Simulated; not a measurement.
# BAs: band edges against volume, part 2 of 3

Aim: follow the gap, extrema and masses of BAs with volume. The cell was relaxed beforehand at this level; its volume lies 2.0 % over that of the starting entry.

DFT PBE, scalar-relativistic, plane waves, PAW.

So far. Step 3 (Another volume, V/V0 1.06): At this level the gap is 1.26 eV on the k-mesh of the self-consistent run, which can miss the band edges. Step 4 (Bands over the whole zone, band mesh 16×16×16, V/V0 …): The path shows an indirect gap of 1.27 eV (valence top at Γ, conduction bottom between Γ and X). The least direct gap is 3.19 eV.

## 5. Curvature at the band edges, V/V0 1.06

The curvature is taken from levels at small steps around each extremum, in 13 directions and at two step lengths.

File input.yaml:

```yaml
crystal:
  lattice:
    - [0.0, 2.4518061571, 2.4518061571]
    - [2.4518061571, 0.0, 2.4518061571]
    - [2.4518061571, 2.4518061571, 0.0]
  atoms:
    - { symbol: B, position: [0.0, 0.0, 0.0] }
    - { symbol: As, position: [0.75, 0.75, 0.75] }
kpoints:
  mp_grid: { grid: [10, 10, 10] }
hamiltonian:
  xc: pbe
scf:
  occupations: { method: gaussian, width: 0.01 }
  n_extra_bands: 8
output:
  eigenvalues: true
  eigenstates:
    kpoints:
      - [0.0, 0.395580592, 0.395580592]
      - [0.0, 0.398702328, 0.398702328]
      - [0.003121737, 0.395580592, 0.398702328]
      - [0.003121737, 0.398702328, 0.395580592]
      - [0.002207401, 0.397787993, 0.399995394]
      - [-0.002207401, 0.397787993, 0.395580592]
      - [0.002207401, 0.399995394, 0.397787993]
      - [-0.002207401, 0.395580592, 0.397787993]
      [... 151 more points cut here ...]
checkpoint:
  read: start.run
  write: ck
  compress: false
  write_wavefunctions: false
  write_every: 100000
```

On the command line:

```sh
dft run input.yaml --threads 4 --pin off --max-ram 8192MiB --backend cpu --events-out ev --progress --plain --runs-dir out
```

Numbers of over 12 decimals in the logs are rounded to 6 here.

What it wrote:

```text
[...]
Crystal: 2 atoms, lattice volume = 29.477 Å³
Basis set: ecut = 420 eV, 561 PW (Γ)
Bands: 17, of which v1, the nominal top of the filled ones, is band 9 counted from 1 (8 counted from 0)
Symmetry: 24 space group operations
[...]
k-points: 47 of 1000 (time reversal used)
[...]
SCF iter   6: F=-5012.067838 eV  HF=-5012.067838 eV  |F-HF|=1.82e-12  |Δ(HF+E_count)|=  2.73e-12  Δρ=9.55e-10  dr2=1.30e-16  ethr=1.00e-12  ⟨swp⟩=1.0  Hψ=1786  notcnv=0
SCF 1 converged in 6 iterations: F = -5012.067838 eV  dr2 = 1.30e-16
[...]
SCF converged after 6 iterations
Free energy (F): -5012.067838 eV
[...]
Internal energy: -5012.067838 eV  (E = F + TS)
E sigma→0 (E₀):  -5012.067838 eV
Fermi energy:    10.545074 eV
[...]
--- Band table (eV; the first three rows and the last of 47) ---
  k-point 0: bands = [... 5 lower, -4.7972, 9.9152, 9.9152, 9.9152, 13.1017, 13.1017, 13.1017, 13.6176, ... 4 higher]
  k-point 1: bands = [... 5 lower, -4.6447, 8.5583, 9.6408, 9.6408, 13.0446, 13.4660, 13.4660, 14.7098, ... 4 higher]
  k-point 2: bands = [... 5 lower, -4.1962, 6.3199, 9.1107, 9.1107, 12.7324, 14.1419, 14.1419, 16.4692, ... 4 higher]
  k-point 46: bands = [... 5 lower, -0.9031, 2.1653, 5.0101, 5.2520, 14.3905, 14.5481, 17.2861, 17.4893, ... 4 higher]
```

Wall time 1.5 s (4 threads of Arm Neoverse V2, shared host); peak memory 0.3 GiB.

This step gave:

```
gap                             : 1.259 eV
least direct gap at the extrema : 3.187 eV
```

Principal masses from central differences at 0.008 and 0.03 1/Å; none where several bands meet, where no mass tensor could be fitted or where the gap at the point is too small for a parabola. Band extrema:

```csv
band,point,k1,k2,k3,valleys in the zone,degeneracy,E - E_VBM (eV),direct gap there (eV),m1 (m_e),m2 (m_e),m3 (m_e),DOS mass of one valley (m_e),conductivity mass (m_e),non-parabolicity (1/eV)
conduction,Γ-X 0.79,0,0.3956,0.3956,6,1,1.259,4.787,0.219,0.219,1.09,0.374,0.298,-
conduction,L,0,0,-0.5,4,1,2.247,3.935,0.171,0.171,2.75,0.431,0.248,-
valence,Γ,0,0,0,1,3,0,3.187,-,-,-,-,-,-
```

Cartesian directions of the cell. Directional masses, by row:

```csv
band,point,branch from the edge,offset from the edge (eV),m along 100 (m_e),m along 010 (m_e),m along 001 (m_e),m along 110 (m_e),m along 101 (m_e),m along 011 (m_e),m along 111 (m_e)
conduction,Γ-X 0.79,1,0,1.1,0.219,0.219,0.364,0.364,0.219,0.298
conduction,L,1,0,0.248,0.248,0.248,0.455,0.171,0.171,0.191
valence,Γ,1,0,0.248,0.248,0.248,1.89,1.89,1.89,0.589
valence,Γ,2,0,0.248,0.248,0.248,0.248,0.248,0.248,0.589
valence,Γ,3,0,0.187,0.187,0.187,0.113,0.113,0.113,0.1
```

The band alignment (eV, zero at the valence-band maximum):

```csv
,energy (eV)
conduction Γ-X 0.79,1.26
conduction L,2.25
valence Γ,0.00
valence Γ,0.00
valence Γ,0.00
```

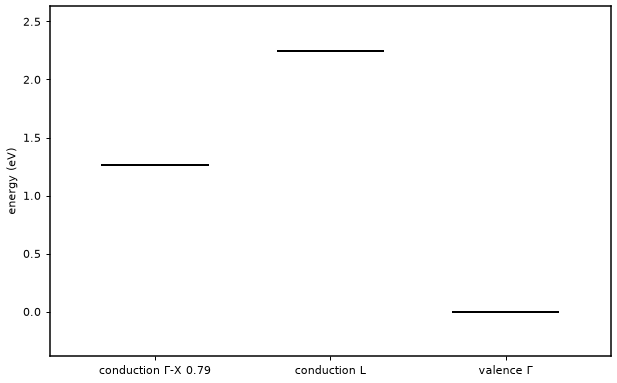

Band alignment.

At V/V0 = 1.06 the gap is 1.26 eV, from Γ to Γ–X at 0.79.

## 6. Another volume, V/V0 1.03

The next volume of the series.

The cell differs from the one that the last finished run ended in (a 3.467 → 3.434 Å, b 3.467 → 3.434 Å, c 3.467 → 3.434 Å).

File input.yaml:

```yaml
crystal:
  lattice:
    - [0.0, 2.4284542034, 2.4284542034]
    - [2.4284542034, 0.0, 2.4284542034]
    - [2.4284542034, 2.4284542034, 0.0]
  atoms:
    - { symbol: B, position: [0.0, 0.0, 0.0] }
    - { symbol: As, position: [0.75, 0.75, 0.75] }
kpoints:
  mp_grid: { grid: [10, 10, 10] }
hamiltonian:
  xc: pbe
scf:
  occupations: { method: gaussian, width: 0.02 }
output:
  forces: true
  stress: true
  eigenvalues: true
  write_density: true
  write_potential: true
  elf: true
  volumetric_format: npy
```

What it wrote:

```text
[...]
Crystal: 2 atoms, lattice volume = 28.643 Å³
Basis set: ecut = 420 eV, 537 PW (Γ), exchange–correlation on 48×48×48 points (8 copies of the dense FFT grid, shifted against one another)
Bands: 13, of which v1, the nominal top of the filled ones, is band 9 counted from 1 (8 counted from 0)
Symmetry: 24 space group operations
[...]
k-points: 47 of 1000 (time reversal used)
[...]
--- Band table (eV; the first three rows and the last of 47) ---
  k-point 0: bands = [... 5 lower, -4.6112, 10.3483, 10.3483, 10.3483, 13.5685, 13.5685, 13.5685, 14.3997]
  k-point 1: bands = [... 5 lower, -4.4544, 8.9796, 10.0643, 10.0643, 13.5942, 13.9448, 13.9448, 15.4037]
  k-point 2: bands = [... 5 lower, -3.9929, 6.6963, 9.5183, 9.5183, 13.3089, 14.6362, 14.6362, 17.1276]
  k-point 46: bands = [... 5 lower, -0.5625, 2.4691, 5.2832, 5.5296, 14.8485, 15.0676, 17.8857, 18.0554]
[key lines of the parts left out:]
SCF converged after 6 iterations
Free energy (F): -5012.095233 eV
Fermi energy:    10.964717 eV
P = ⅓ Tr σ = -3.6536 GPa (-36.536 kbar)
```

The job ended after 0.6 s (4 threads; peak memory 0.31 GiB; 1.9 s of CPU time).

The run ends at a pressure of -3.65 GPa.

## 7. Band mesh and path, band mesh 18×18×18, V/V0 1.03

input.yaml, the sections that differ from step 6:

```yaml
kpoints:
  mp_grid: { grid: [10, 10, 10] }
  band_path:
    path:
      - [[0.0, 0.0, 0.0], [-0.5, -0.5, 0.0], [-0.375, -0.375, 0.25]]
      - [[-0.375, 0.0, 0.375], [0.0, 0.0, 0.0], [0.0, 0.0, 0.5], [-0.5, -0.25, 0.25], [-0.5, -0.5, 0.0]]
    npoints: 8
scf:
  occupations: { method: gaussian, width: 0.01 }
  n_extra_bands: 8
output:
  eigenvalues: true
  boltztrap: { nscf_kmesh: [18, 18, 18] }
checkpoint:
  read: start.run
  write: ck
  compress: false
  write_wavefunctions: false
  write_every: 100000
# crystal, hamiltonian: as in step 6
```

What it wrote:

```text
[...]
Crystal: 2 atoms, lattice volume = 28.643 Å³
Basis set: ecut = 420 eV, 537 PW (Γ)
Bands: 17, of which v1, the nominal top of the filled ones, is band 9 counted from 1 (8 counted from 0)
Symmetry: 24 space group operations
[...]
k-points: 47 of 1000 (time reversal used)
[...]
--- Band table (eV; the first three rows and the last of 47) ---
  k-point 0: bands = [... 5 lower, -4.6111, 10.3483, 10.3483, 10.3483, 13.5685, 13.5685, 13.5685, 14.3997, ... 4 higher]
  k-point 1: bands = [... 5 lower, -4.4544, 8.9796, 10.0642, 10.0642, 13.5942, 13.9448, 13.9448, 15.4036, ... 4 higher]
  k-point 2: bands = [... 5 lower, -3.9929, 6.6963, 9.5183, 9.5183, 13.3089, 14.6362, 14.6362, 17.1275, ... 4 higher]
  k-point 46: bands = [... 5 lower, -0.5625, 2.4690, 5.2832, 5.5296, 14.8485, 15.0676, 17.8857, 18.0554, ... 4 higher]
[key lines of the parts left out:]
SCF converged after 6 iterations
Free energy (F): -5012.095233 eV
Fermi energy:    10.964784 eV
```

It took 1.8 s on 4 threads; peak memory 0.3 GiB.

Electronic bands along the path, in eV, zero at the Fermi level of the run; v1 is the highest filled band, c1 the lowest empty one:

```csv
point,v3,v2,v1,c1,c2,c3,c4
Γ,-0.62,-0.62,-0.62,2.60,2.60,2.60,3.44
X,-8.86,-4.49,-4.49,0.88,0.88,10.30,10.30
U,-8.51,-6.24,-3.92,1.45,4.80,8.29,8.73
jump to K,-8.51,-6.24,-3.92,1.45,4.80,8.29,8.73
Γ,-0.62,-0.62,-0.62,2.60,2.60,2.60,3.44
L,-9.04,-2.35,-2.35,1.79,4.12,4.12,8.16
W,-8.45,-5.80,-5.52,4.64,5.05,6.09,6.12
X,-8.86,-4.49,-4.49,0.88,0.88,10.30,10.30
```

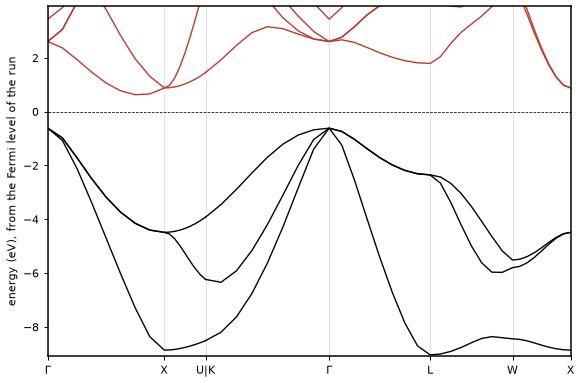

Electronic bands along the path; lines of filled and empty bands in two colours.

On this path the gap is indirect, 1.24 eV, with the valence top at Γ and the conduction bottom between Γ and X. The least direct gap is 3.22 eV.

## 8. Curvature at the band edges, V/V0 1.03

input.yaml, the sections that differ from step 7:

```yaml
kpoints:
  mp_grid: { grid: [10, 10, 10] }
output:
  eigenvalues: true
  eigenstates:
    kpoints:
      - [0.0, 0.396696363, 0.396696363]
      - [0.0, 0.399788366, 0.399788366]
      - [0.003092004, 0.396696363, 0.399788366]
      - [0.003092004, 0.399788366, 0.396696363]
      - [0.002186377, 0.398882739, 0.401069116]
      - [-0.002186377, 0.398882739, 0.396696363]
      - [0.002186377, 0.401069116, 0.398882739]
      - [-0.002186377, 0.396696363, 0.398882739]
      [... 98 more points cut here ...]
# crystal, hamiltonian, scf, checkpoint: as in step 7
```

What it wrote:

```text
[...]
Crystal: 2 atoms, lattice volume = 28.643 Å³
Basis set: ecut = 420 eV, 537 PW (Γ)
Bands: 17, of which v1, the nominal top of the filled ones, is band 9 counted from 1 (8 counted from 0)
Symmetry: 24 space group operations
[...]
k-points: 47 of 1000 (time reversal used)
[...]
--- Band table (eV; the first three rows and the last of 47) ---
  k-point 0: bands = [... 5 lower, -4.6111, 10.3483, 10.3483, 10.3483, 13.5685, 13.5685, 13.5685, 14.3997, ... 4 higher]
  k-point 1: bands = [... 5 lower, -4.4544, 8.9796, 10.0642, 10.0642, 13.5942, 13.9448, 13.9448, 15.4036, ... 4 higher]
  k-point 2: bands = [... 5 lower, -3.9929, 6.6963, 9.5183, 9.5183, 13.3089, 14.6362, 14.6362, 17.1275, ... 4 higher]
  k-point 46: bands = [... 5 lower, -0.5625, 2.4690, 5.2832, 5.5296, 14.8485, 15.0676, 17.8857, 18.0554, ... 4 higher]
[key lines of the parts left out:]
SCF converged after 6 iterations
Free energy (F): -5012.095233 eV
Fermi energy:    10.964784 eV
```

The job ended after 1.3 s (4 threads; peak memory 0.3 GiB; 4.4 s of CPU time).

At V/V0 = 1.03 the gap is 1.23 eV, from Γ to Γ–X at 0.79, against 1.26 eV (Γ to Γ–X at 0.79) at 1.06.

## 9. Another volume, V/V0 0.97

The next volume of the series.

The cell differs from the one that the last finished run ended in (a 3.434 → 3.366 Å, b 3.434 → 3.366 Å, c 3.434 → 3.366 Å).

File input.yaml:

```yaml
crystal:
  lattice:
    - [0.0, 2.3803532985, 2.3803532985]
    - [2.3803532985, 0.0, 2.3803532985]
    - [2.3803532985, 2.3803532985, 0.0]
  atoms:
    - { symbol: B, position: [0.0, 0.0, 0.0] }
    - { symbol: As, position: [0.75, 0.75, 0.75] }
kpoints:
  mp_grid: { grid: [10, 10, 10] }
hamiltonian:
  xc: pbe
scf:
  occupations: { method: gaussian, width: 0.02 }
output:
  forces: true
  stress: true
  eigenvalues: true
```

What it wrote:

```text
[...]
Crystal: 2 atoms, lattice volume = 26.975 Å³
Basis set: ecut = 420 eV, 531 PW (Γ), exchange–correlation on 48×48×48 points (8 copies of the dense FFT grid, shifted against one another)
Bands: 13, of which v1, the nominal top of the filled ones, is band 9 counted from 1 (8 counted from 0)
Symmetry: 24 space group operations
[...]
k-points: 47 of 1000 (time reversal used)
[...]
--- Band table (eV; the first three rows and the last of 47) ---
  k-point 0: bands = [... 5 lower, -4.2071, 11.2902, 11.2902, 11.2902, 14.5841, 14.5841, 14.5841, 16.0943]
  k-point 1: bands = [... 5 lower, -4.0413, 9.8893, 10.9855, 10.9855, 14.7501, 14.9860, 14.9860, 16.9492]
  k-point 2: bands = [... 5 lower, -3.5520, 7.5097, 10.4058, 10.4058, 14.5489, 15.7103, 15.7103, 18.5580]
  k-point 46: bands = [... 5 lower, 0.1760, 3.1320, 5.8778, 6.1334, 15.8326, 16.1879, 19.1837, 19.2872]
[key lines of the parts left out:]
SCF converged after 6 iterations
Free energy (F): -5012.094185 eV
Fermi energy:    11.876974 eV
P = ⅓ Tr σ = 4.2627 GPa (42.627 kbar)
```

Elapsed: 0.51 s, on 4 threads; peak memory 0.29 GiB; 1.5 s of CPU time.

The run ends at a pressure of 4.26 GPa.

## 10. Bands over the whole zone, band mesh 18×18×18, V/V0 0.97

input.yaml, the sections that differ from step 9:

```yaml
kpoints:
  mp_grid: { grid: [10, 10, 10] }
  band_path:
    path:
      - [[0.0, 0.0, 0.0], [-0.5, -0.5, 0.0], [-0.375, -0.375, 0.25]]
      - [[-0.375, 0.0, 0.375], [0.0, 0.0, 0.0], [0.0, 0.0, 0.5], [-0.5, -0.25, 0.25], [-0.5, -0.5, 0.0]]
    npoints: 8
scf:
  occupations: { method: gaussian, width: 0.01 }
  n_extra_bands: 8
output:
  eigenvalues: true
  boltztrap: { nscf_kmesh: [18, 18, 18] }
checkpoint:
  read: start.run
  write: ck
  compress: false
  write_wavefunctions: false
  write_every: 100000
# crystal, hamiltonian: as in step 9
```

What it wrote:

```text
[...]
Crystal: 2 atoms, lattice volume = 26.975 Å³
Basis set: ecut = 420 eV, 531 PW (Γ)
Bands: 17, of which v1, the nominal top of the filled ones, is band 9 counted from 1 (8 counted from 0)
Symmetry: 24 space group operations
[...]
k-points: 47 of 1000 (time reversal used)
[...]
--- Band table (eV; the first three rows and the last of 47) ---
  k-point 0: bands = [... 5 lower, -4.2071, 11.2902, 11.2902, 11.2902, 14.5842, 14.5842, 14.5842, 16.0943, ... 4 higher]
  k-point 1: bands = [... 5 lower, -4.0413, 9.8893, 10.9855, 10.9855, 14.7501, 14.9861, 14.9861, 16.9492, ... 4 higher]
  k-point 2: bands = [... 5 lower, -3.5520, 7.5097, 10.4058, 10.4058, 14.5490, 15.7103, 15.7103, 18.5580, ... 4 higher]
  k-point 46: bands = [... 5 lower, 0.1760, 3.1319, 5.8778, 6.1334, 15.8326, 16.1879, 19.1837, 19.2872, ... 4 higher]
[key lines of the parts left out:]
SCF converged after 2 iterations
Free energy (F): -5012.094184 eV
Fermi energy:    11.877068 eV
```

Elapsed: 1.7 s, on 4 threads; peak memory 0.29 GiB.

The electronic bands at the labelled points (eV, zero at the Fermi level of the run; v1 is the highest filled band, c1 the lowest empty one):

```csv
point,v3,v2,v1,c1,c2,c3,c4
Γ,-0.59,-0.59,-0.59,2.71,2.71,2.71,4.22
X,-9.16,-4.71,-4.71,0.84,0.85,10.91,10.91
U,-8.78,-6.60,-4.11,1.46,4.99,8.71,9.27
jump to K,-8.78,-6.60,-4.11,1.46,4.99,8.71,9.27
Γ,-0.59,-0.59,-0.59,2.71,2.71,2.71,4.22
L,-9.44,-2.42,-2.42,2.16,4.22,4.22,8.32
W,-8.69,-6.13,-5.83,4.68,5.41,6.25,6.53
X,-9.16,-4.71,-4.71,0.84,0.85,10.91,10.91
```

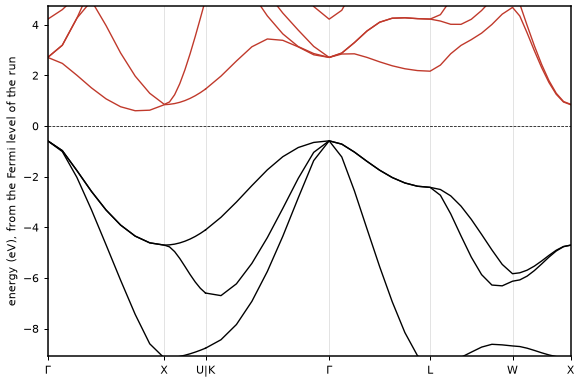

Electronic bands along the path; lines of filled and empty bands in two colours.

The path shows an indirect gap of 1.19 eV (valence top at Γ, conduction bottom between Γ and X). The least direct gap is 3.29 eV.

## 11. Curvature at the band edges, V/V0 0.97

input.yaml, the sections that differ from step 10:

```yaml
kpoints:
  mp_grid: { grid: [10, 10, 10] }
output:
  eigenvalues: true
  eigenstates:
    kpoints:
      - [0.0, 0.399331066, 0.399331066]
      - [0.0, 0.402361826, 0.402361826]
      - [0.00303076, 0.399331066, 0.402361826]
      - [0.00303076, 0.402361826, 0.399331066]
      - [0.002143071, 0.401474137, 0.403617208]
      - [-0.002143071, 0.401474137, 0.399331066]
      - [0.002143071, 0.403617208, 0.401474137]
      - [-0.002143071, 0.399331066, 0.401474137]
      [... 98 more points cut here ...]
# crystal, hamiltonian, scf, checkpoint: as in step 10
```

What it wrote:

```text
[...]
Crystal: 2 atoms, lattice volume = 26.975 Å³
Basis set: ecut = 420 eV, 531 PW (Γ)
Bands: 17, of which v1, the nominal top of the filled ones, is band 9 counted from 1 (8 counted from 0)
Symmetry: 24 space group operations
[...]
k-points: 47 of 1000 (time reversal used)
[...]
--- Band table (eV; the first three rows and the last of 47) ---
  k-point 0: bands = [... 5 lower, -4.2071, 11.2902, 11.2902, 11.2902, 14.5842, 14.5842, 14.5842, 16.0943, ... 4 higher]
  k-point 1: bands = [... 5 lower, -4.0413, 9.8893, 10.9855, 10.9855, 14.7501, 14.9861, 14.9861, 16.9492, ... 4 higher]
  k-point 2: bands = [... 5 lower, -3.5520, 7.5097, 10.4058, 10.4058, 14.5490, 15.7103, 15.7103, 18.5580, ... 4 higher]
  k-point 46: bands = [... 5 lower, 0.1760, 3.1319, 5.8778, 6.1334, 15.8326, 16.1879, 19.1837, 19.2872, ... 4 higher]
[key lines of the parts left out:]
SCF converged after 2 iterations
Free energy (F): -5012.094184 eV
Fermi energy:    11.877068 eV
```

Run time: 1.1 s. Hardware: 4 threads; peak memory 0.29 GiB; 3.7 s of CPU time.

At V/V0 = 0.97 the gap is 1.17 eV, from Γ to Γ–X at 0.80, against 1.23 eV (Γ to Γ–X at 0.79) at 1.03.

## 12. Another volume, V/V0 0.94

The next volume of the series.

The cell differs from the one that the last finished run ended in (a 3.366 → 3.331 Å, b 3.366 → 3.331 Å, c 3.366 → 3.331 Å).

File input.yaml:

```yaml
crystal:
  lattice:
    - [0.0, 2.3555561484, 2.3555561484]
    - [2.3555561484, 0.0, 2.3555561484]
    - [2.3555561484, 2.3555561484, 0.0]
  atoms:
    - { symbol: B, position: [0.0, 0.0, 0.0] }
    - { symbol: As, position: [0.75, 0.75, 0.75] }
kpoints:
  mp_grid: { grid: [10, 10, 10] }
hamiltonian:
  xc: pbe
scf:
  occupations: { method: gaussian, width: 0.02 }
output:
  forces: true
  stress: true
  eigenvalues: true
```

What it wrote:

```text
[...]
Crystal: 2 atoms, lattice volume = 26.140 Å³
Basis set: ecut = 420 eV, 531 PW (Γ), exchange–correlation on 48×48×48 points (8 copies of the dense FFT grid, shifted against one another)
Bands: 13, of which v1, the nominal top of the filled ones, is band 9 counted from 1 (8 counted from 0)
Symmetry: 24 space group operations
[...]
k-points: 47 of 1000 (time reversal used)
[...]
--- Band table (eV; the first three rows and the last of 47) ---
  k-point 0: bands = [... 5 lower, -3.9870, 11.8037, 11.8037, 11.8037, 15.1383, 15.1383, 15.1383, 17.0127]
  k-point 1: bands = [... 5 lower, -3.8163, 10.3822, 11.4878, 11.4878, 15.3647, 15.5540, 15.5540, 17.8026]
  k-point 2: bands = [... 5 lower, -3.3123, 7.9506, 10.8899, 10.8899, 15.2175, 16.2951, 16.2951, 19.3333]
  k-point 46: bands = [... 5 lower, 0.5773, 3.4947, 6.2024, 6.4626, 16.3634, 16.7934, 19.8873, 19.9592]
[key lines of the parts left out:]
SCF converged after 6 iterations
Free energy (F): -5012.059377 eV
Fermi energy:    12.374122 eV
P = ⅓ Tr σ = 9.2347 GPa (92.347 kbar)
```

Elapsed: 0.46 s, on 4 threads; peak memory 0.29 GiB.

The run ends at a pressure of 9.23 GPa.

(Continued in part 3 of 3.)

[Launcher and loader lines and one remark on files are left out of these logs.]

[Logs are printed without paths, hosts, clocks, repeated set-up lines and the standing remarks that a program may print on its own settings, such as how far it seeks lower states.]

[Hosts, paths, dates, database ids (printed as entryN), source tags and the programs' standing remarks are cut or masked in the printed files.]
